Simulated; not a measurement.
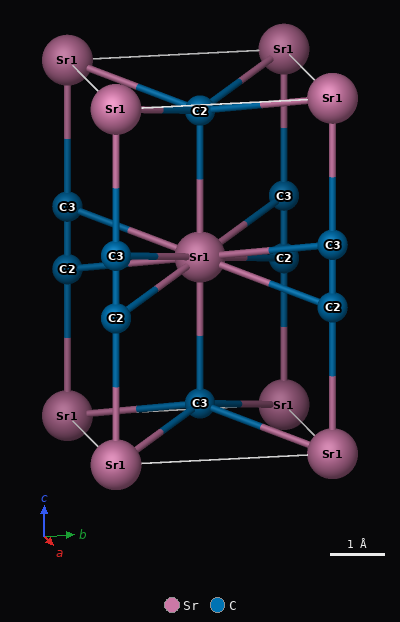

**Figure 1.** The starting structure (ball-and-stick view of the cell 2 times as large as that of the calculation, set on its symmetry axes, seen slightly off an axis; atoms are numbered from 1 in the order of the input). An atom can appear more than once, as a periodic image. Near neighbours in the periodic cell (some may lie outside the picture): Sr has 10 C at 2.79 to 2.97 Å; C has 1 C at 1.19 Å and 5 Sr at 2.79 to 2.97 Å.

**SrC$_{2}$: geometry relaxation (part 1 of 2)**

- system: SrC$_{2}$ (I4/mmm, 3 atoms in the cell)
- method: DFT, LDA, PAW with the program's default frozen-core files, scalar-relativistic, no spin polarisation

The structure derives from an entry of the Crystallography Open Database. It belongs to a series of runs on one base structure; here: shape and atoms relaxed at 1 of the volume. Figures and captions count atoms from 1; the log counts them from 0 in places.

**Output**
```
Engine: dft, aarch64-unknown-linux-gnu
Pseudopotentials: kind: paw
Pseudopotential: Sr, paw, valence charge 10, recommended cutoff 420 eV (normal), Sr.paw
Pseudopotential: C, paw, valence charge 4, recommended cutoff 420 eV (normal), C.paw
Functional definition: SPW92
  exchange = slater_x
  correlation = pw_c
Crystal: 3 atoms, lattice volume = 57.266 Å³
Basis set: ecut = 420 eV, 1143 PW (Γ)
Bands: 13, of which v1, the nominal top of the filled ones, is band 9 counted from 1 (8 counted from 0)
Symmetry: 16 space group operations
Space group: I4/mmm (ITA 139), of the structure as read, at distance tolerance 3.9e-5 Å
k-points: 163 of 1728
Non-local potential: Sr, projectors of the file, l = 0: 3, l = 1: 2, l = 2: 2
Non-local potential: C, projectors of the file, l = 0: 2, l = 1: 2, l = 2: 1
PAW form: soft (Blöchl's): semilocal exchange-correlation on the pseudo side does not see the compensation charge
PAW frozen core: Sr, regenerated for the run's functional, and the local potential with it (the file was generated under x = pbe(κ = 0.804, μ = 0.2195149727645171), c = pbe(β = 0.06672455060314922))
PAW frozen core: C, regenerated for the run's functional, and the local potential with it (the file was generated under x = pbe(κ = 0.804, μ = 0.2195149727645171), c = pbe(β = 0.06672455060314922))
PAW one-centre angular grid: Sr, 110 points (default); XC on 64 Gauss nodes
PAW one-centre angular grid: C, 110 points (default); XC on 64 Gauss nodes
Initial density: superposition of atomic densities (neutral atoms: chi_scale 0, normalization atom), corrected by the library's trained network
Initial wavefunctions: pseudopotential atomic-orbital guess
Functional: x = slater, c = lda
SCF iter   1: F=—  HF=-3929.724880 eV  |F-HF|=—  |Δ(HF+E_count)|=         —  Δρ=6.73e-3  dr2=2.70e-2  ethr=1.77e-3  ⟨swp⟩=7.3  Hψ=15259  notcnv=0
preconditioner: auto → none  [insulator: Δε(μ)=1.655 eV  Ē_g=13.801 eV  σ=0.050 eV  W_gap=1.00  n_scr=14 (ndim 8)  ℏωp=19.6 eV  f_vac=0.000  D(μ)=0.00/eV (n_scr^D=0)  ε∞_Penn≈3.0]
SCF iter   2: F=—  HF=-3929.715807 eV  |F-HF|=—  |Δ(HF+E_count)|=   9.07e-3  Δρ=2.76e-3  dr2=2.01e-3  ethr=1.50e-4  ⟨swp⟩=2.1  Hψ=4679  notcnv=0
SCF iter   3: F=—  HF=-3929.715093 eV  |F-HF|=—  |Δ(HF+E_count)|=   7.14e-4  Δρ=1.11e-3  dr2=4.01e-4  ethr=1.11e-5  ⟨swp⟩=2.0  Hψ=2830  notcnv=0
SCF iter   4: F=—  HF=-3929.714921 eV  |F-HF|=—  |Δ(HF+E_count)|=   1.72e-4  Δρ=1.72e-4  dr2=1.47e-5  ethr=2.23e-6  ⟨swp⟩=2.0  Hψ=2765  notcnv=0
SCF iter   5: F=—  HF=-3929.714918 eV  |F-HF|=—  |Δ(HF+E_count)|=   2.85e-6  Δρ=2.49e-5  dr2=4.33e-7  ethr=8.19e-8  ⟨swp⟩=2.3  Hψ=3205  notcnv=0
SCF iter   6: F=-3929.714918 eV  HF=-3929.714918 eV  |F-HF|=3.47e-9  |Δ(HF+E_count)|=   4.20e-8  Δρ=4.41e-6  dr2=6.38e-9  ethr=5.56e-10  ⟨swp⟩=6.0  Hψ=8595  notcnv=0
SCF 1 converged in 6 iterations: F = -3929.714918 eV  dr2 = 6.38e-9
  greatest PAW one-centre occupation: 0.987 electrons in one spin orbital (limit 2), on the Sr atom at site 0 (counted from 0), in its partial waves of l = 0
relax step   1: F+E_penalty+E_count = -3929.71491812 eV  Δ(F+E_penalty+E_count) = +0.000e0 eV  max|allowed force component| = 6.008e0 eV/Å  Δτ_max = 0.0000 Å  P = +2.484 GPa  Ω = 57.266 Å³  fix = [volume]  reactions: volume +2.484 GPa  (6 SCF iters, dr2 threshold 1.00e-7 eV, accepted)
Initial density: handed on by an earlier stage of this run
Initial wavefunctions: those handed on with the density
iter 1 solved again at ethr=5.88e-4 eV; its pass at ethr=3.10e-3 eV (dr2=1.06e-1 eV) is discarded
SCF iter   1: F=—  HF=-3929.927384 eV  |F-HF|=—  |Δ(HF+E_count)|=         —  Δρ=1.33e-2  dr2=1.07e-1  ethr=5.88e-4  ⟨swp⟩=1.0  Hψ=15516  notcnv=0
preconditioner: auto → none  [insulator: Δε(μ)=1.377 eV  Ē_g=13.570 eV  σ=0.050 eV  W_gap=1.00  n_scr=14 (ndim 8)  ℏωp=19.6 eV  f_vac=0.000  D(μ)=0.00/eV (n_scr^D=0)  ε∞_Penn≈3.1]
SCF iter   2: F=—  HF=-3929.892208 eV  |F-HF|=—  |Δ(HF+E_count)|=   3.52e-2  Δρ=3.40e-3  dr2=2.28e-3  ethr=5.88e-4  ⟨swp⟩=2.0  Hψ=3590  notcnv=0
SCF iter   3: F=—  HF=-3929.891847 eV  |F-HF|=—  |Δ(HF+E_count)|=   3.62e-4  Δρ=1.18e-3  dr2=2.29e-4  ethr=1.27e-5  ⟨swp⟩=2.0  Hψ=2872  notcnv=0
SCF iter   4: F=—  HF=-3929.891884 eV  |F-HF|=—  |Δ(HF+E_count)|=   3.69e-5  Δρ=1.36e-4  dr2=2.93e-6  ethr=1.27e-6  ⟨swp⟩=2.4  Hψ=2888  notcnv=0
iter 5 did not close the SCF: its close was put off for the readings that it lacked (scf_convergence_deferred on its scf_iter line)
SCF iter   5: F=-3929.891886 eV  HF=-3929.891886 eV  |F-HF|=7.57e-8  |Δ(HF+E_count)|=   2.42e-6  Δρ=1.80e-5  dr2=5.31e-8  ethr=1.63e-8  ⟨swp⟩=2.3  Hψ=3567  notcnv=0
SCF iter   6: F=-3929.891886 eV  HF=-3929.891886 eV  |F-HF|=2.18e-9  |Δ(HF+E_count)|=   8.20e-8  Δρ=2.61e-6  dr2=1.26e-9  ethr=2.95e-10  ⟨swp⟩=3.5  Hψ=8435  notcnv=0
SCF 2 converged in 6 iterations: F = -3929.891886 eV  dr2 = 1.26e-9
relax step   2: F+E_penalty+E_count = -3929.89188606 eV  Δ(F+E_penalty+E_count) = -1.770e-1 eV  max|allowed force component| = 5.860e-1 eV/Å  Δτ_max = 0.0294 Å  P = -2.804 GPa  Ω = 57.266 Å³  fix = [volume]  reactions: volume -2.804 GPa  (6 SCF iters, dr2 threshold 3.00e-7 eV, accepted)
iter 1 solved again at ethr=6.49e-6 eV; its pass at ethr=3.10e-3 eV (dr2=1.17e-3 eV) is discarded
SCF iter   1: F=—  HF=-3929.894662 eV  |F-HF|=—  |Δ(HF+E_count)|=         —  Δρ=1.60e-3  dr2=1.13e-3  ethr=6.49e-6  ⟨swp⟩=2.3  Hψ=16943  notcnv=0
preconditioner: auto → none  [insulator: Δε(μ)=1.504 eV  Ē_g=13.630 eV  σ=0.050 eV  W_gap=1.00  n_scr=14 (ndim 8)  ℏωp=19.6 eV  f_vac=0.000  D(μ)=0.00/eV (n_scr^D=0)  ε∞_Penn≈3.1]
SCF iter   2: F=—  HF=-3929.894284 eV  |F-HF|=—  |Δ(HF+E_count)|=   3.78e-4  Δρ=5.96e-4  dr2=1.06e-4  ethr=6.26e-6  ⟨swp⟩=2.0  Hψ=2932  notcnv=0
SCF iter   3: F=—  HF=-3929.894253 eV  |F-HF|=—  |Δ(HF+E_count)|=   3.07e-5  Δρ=1.32e-4  dr2=4.48e-6  ethr=5.87e-7  ⟨swp⟩=3.0  Hψ=3674  notcnv=0
iter 4 did not close the SCF: its close was put off for the readings that it lacked (scf_convergence_deferred on its scf_iter line)
SCF iter   4: F=-3929.894252 eV  HF=-3929.894252 eV  |F-HF|=3.42e-8  |Δ(HF+E_count)|=   4.93e-7  Δρ=2.36e-5  dr2=8.82e-8  ethr=2.49e-8  ⟨swp⟩=2.0  Hψ=2944  notcnv=0
iter 5 did not close the SCF: its close was put off for the readings that it lacked (scf_convergence_deferred on its scf_iter line)
SCF iter   5: F=-3929.894252 eV  HF=-3929.894252 eV  |F-HF|=5.43e-10  |Δ(HF+E_count)|=   4.49e-8  Δρ=2.83e-6  dr2=2.47e-9  ethr=4.90e-10  ⟨swp⟩=2.8  Hψ=3551  notcnv=0
SCF iter   6: F=-3929.894252 eV  HF=-3929.894252 eV  |F-HF|=5.59e-11  |Δ(HF+E_count)|=  2.61e-10  Δρ=3.23e-7  dr2=7.11e-11  ethr=1.37e-11  ⟨swp⟩=1.8  Hψ=6908  notcnv=0
SCF 3 converged in 6 iterations: F = -3929.894252 eV  dr2 = 7.11e-11
relax step   3: F+E_penalty+E_count = -3929.89425248 eV  Δ(F+E_penalty+E_count) = -2.366e-3 eV  max|allowed force component| = 6.259e-2 eV/Å  Δτ_max = 0.0015 Å  P = -3.570 GPa  Ω = 57.266 Å³  energy of the carried Pulay correction = -1.430e-17 eV  fix = [volume]  reactions: volume -3.570 GPa  (6 SCF iters, dr2 threshold 3.00e-7 eV, accepted)
iter 1 solved again at ethr=7.80e-7 eV; its pass at ethr=3.10e-3 eV (dr2=1.40e-4 eV) is discarded
SCF iter   1: F=—  HF=-3929.894760 eV  |F-HF|=—  |Δ(HF+E_count)|=         —  Δρ=5.11e-4  dr2=1.38e-4  ethr=7.80e-7  ⟨swp⟩=3.0  Hψ=16457  notcnv=0
preconditioner: auto → none  [insulator: Δε(μ)=1.532 eV  Ē_g=13.632 eV  σ=0.050 eV  W_gap=1.00  n_scr=14 (ndim 8)  ℏωp=19.6 eV  f_vac=0.000  D(μ)=0.00/eV (n_scr^D=0)  ε∞_Penn≈3.1]
SCF iter   2: F=—  HF=-3929.894718 eV  |F-HF|=—  |Δ(HF+E_count)|=   4.21e-5  Δρ=2.03e-4  dr2=1.08e-5  ethr=7.66e-7  ⟨swp⟩=2.0  Hψ=2771  notcnv=0
SCF iter   3: F=—  HF=-3929.894717 eV  |F-HF|=—  |Δ(HF+E_count)|=   1.86e-6  Δρ=6.63e-5  dr2=8.24e-7  ethr=6.02e-8  ⟨swp⟩=2.8  Hψ=3614  notcnv=0
iter 4 did not close the SCF: its close was put off for the readings that it lacked (scf_convergence_deferred on its scf_iter line)
SCF iter   4: F=-3929.894717 eV  HF=-3929.894717 eV  |F-HF|=3.98e-10  |Δ(HF+E_count)|=   8.58e-9  Δρ=1.20e-5  dr2=2.26e-8  ethr=4.58e-9  ⟨swp⟩=2.3  Hψ=2853  notcnv=0
iter 5 did not close the SCF: its close was put off for the readings that it lacked (scf_convergence_deferred on its scf_iter line)
SCF iter   5: F=-3929.894717 eV  HF=-3929.894717 eV  |F-HF|=1.01e-10  |Δ(HF+E_count)|=   3.72e-9  Δρ=1.35e-6  dr2=3.89e-10  ethr=1.25e-10  ⟨swp⟩=2.4  Hψ=2933  notcnv=0
SCF iter   6: F=-3929.894717 eV  HF=-3929.894717 eV  |F-HF|=3.64e-12  |Δ(HF+E_count)|=  3.82e-11  Δρ=1.43e-7  dr2=6.05e-12  ethr=2.16e-12  ⟨swp⟩=1.4  Hψ=6343  notcnv=0
SCF 4 converged in 6 iterations: F = -3929.894717 eV  dr2 = 6.05e-12
relax step   4: F+E_penalty+E_count = -3929.89471657 eV  Δ(F+E_penalty+E_count) = -4.641e-4 eV  max|allowed force component| = 1.440e-2 eV/Å  Δτ_max = 0.0023 Å  P = -3.529 GPa  Ω = 57.266 Å³  energy of the carried Pulay correction = +2.860e-17 eV  fix = [volume]  reactions: volume -3.529 GPa  (6 SCF iters, dr2 threshold 2.52e-7 eV, accepted)
iter 1 solved again at ethr=1.27e-8 eV; its pass at ethr=3.10e-3 eV (dr2=2.29e-6 eV) is discarded
SCF iter   1: F=—  HF=-3929.894721 eV  |F-HF|=—  |Δ(HF+E_count)|=         —  Δρ=6.07e-5  dr2=2.30e-6  ethr=1.27e-8  ⟨swp⟩=2.9  Hψ=16269  notcnv=0
preconditioner: auto → none  [insulator: Δε(μ)=1.533 eV  Ē_g=13.631 eV  σ=0.050 eV  W_gap=1.00  n_scr=14 (ndim 8)  ℏωp=19.6 eV  f_vac=0.000  D(μ)=0.00/eV (n_scr^D=0)  ε∞_Penn≈3.1]
SCF iter   2: F=—  HF=-3929.894720 eV  |F-HF|=—  |Δ(HF+E_count)|=   7.28e-7  Δρ=1.80e-5  dr2=6.73e-8  ethr=1.27e-8  ⟨swp⟩=2.0  Hψ=2807  notcnv=0
iter 3 did not close the SCF: its close was put off for the readings that it lacked (scf_convergence_deferred on its scf_iter line)
SCF iter   3: F=-3929.894720 eV  HF=-3929.894720 eV  |F-HF|=9.02e-10  |Δ(HF+E_count)|=   6.63e-9  Δρ=7.57e-6  dr2=8.77e-9  ethr=3.74e-10  ⟨swp⟩=2.4  Hψ=3221  notcnv=0
iter 4 did not close the SCF: its close was put off for the readings that it lacked (scf_convergence_deferred on its scf_iter line)
SCF iter   4: F=-3929.894720 eV  HF=-3929.894720 eV  |F-HF|=9.09e-12  |Δ(HF+E_count)|=   1.40e-9  Δρ=1.11e-6  dr2=2.10e-10  ethr=4.87e-11  ⟨swp⟩=2.0  Hψ=2997  notcnv=0
iter 5 did not close the SCF: its close was put off for the readings that it lacked (scf_convergence_deferred on its scf_iter line)
SCF iter   5: F=-3929.894720 eV  HF=-3929.894720 eV  |F-HF|=1.82e-12  |Δ(HF+E_count)|=  2.73e-11  Δρ=8.69e-8  dr2=1.58e-12  ethr=1.17e-12  ⟨swp⟩=2.0  Hψ=2838  notcnv=0
SCF iter   6: F=-3929.894720 eV  HF=-3929.894720 eV  |F-HF|=9.09e-13  |Δ(HF+E_count)|=  9.09e-13  Δρ=1.44e-8  dr2=6.40e-14  ethr=1.00e-12  ⟨swp⟩=1.8  Hψ=5217  notcnv=0
SCF 5 converged in 6 iterations: F = -3929.894720 eV  dr2 = 6.40e-14
relax step   5: F+E_penalty+E_count = -3929.89471991 eV  Δ(F+E_penalty+E_count) = -3.337e-6 eV  max|allowed force component| = 1.564e-3 eV/Å  Δτ_max = 0.0002 Å  P = -3.539 GPa  Ω = 57.266 Å³  energy of the carried Pulay correction = -1.430e-17 eV  fix = [volume]  reactions: volume -3.539 GPa  (6 SCF iters, dr2 threshold 1.30e-8 eV, accepted)
Initial wavefunctions: pseudopotential atomic-orbital guess (no wavefunctions were taken with the density)
iter 1 solved again at ethr=2.20e-6 eV; its pass at ethr=3.10e-3 eV (dr2=3.96e-4 eV) is discarded
```

Timing: the run behind this (3 atoms in its input) needed 30 s of wall time on one thread of Arm Neoverse V2, with a peak memory of 0.38 GiB. The command was `dft run input.yaml --threads 1 --pin off --max-ram 3072MiB --backend cpu --events-out ev --progress --plain --runs-dir out`. The host was shared, and the program was a development build.
